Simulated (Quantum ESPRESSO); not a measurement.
# Which phonons couple to the electrons of Na

Na in the cubic space group Im3̄m, a = 4.054 Å. Computed with LDA in Quantum ESPRESSO: phonons by linear response on 4 × 4 × 4 wavevectors, at the computed lattice constants.

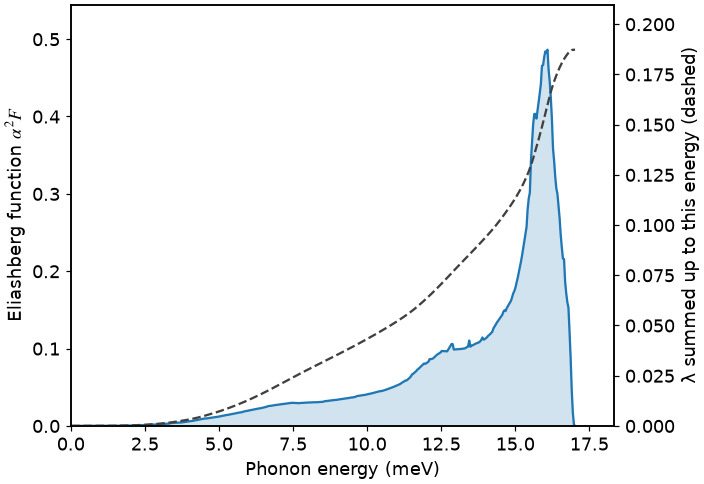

α²F counts the phonons at each energy, weighted by how strongly they scatter electrons at the Fermi level; λ is twice the integral of α²F(ω)/ω. The dashed line ends at λ = 0.19. Half of it comes from phonons under 14.0 meV. The logarithmic mean of the phonon energies, weighted by the coupling, is 12.0 meV.

Wall times in the study that this comes from, which may hold more runs than are used here (LDA, Na, 1 atom, k-mesh 12×12×12, cutoff 88 Ry, q-mesh 4×4×4), on shared hosts:

| program | run | hardware | wall time |
| --- | --- | --- | --- |
| Quantum ESPRESSO's ph.x | phonons by linear response | 4 MPI ranks of Intel Xeon at 2.50GHz (Skylake/Cascade Lake) | 68 min |
| Quantum ESPRESSO's matdyn.x | phonon density of states, Eliashberg function | 1 thread of Intel Xeon at 2.50GHz (Skylake/Cascade Lake) | 30 s |

Each time is that of one step. Some steps read the files of earlier runs, which need not all be listed here.

[This study's Quantum ESPRESSO runs used version 7.5.]
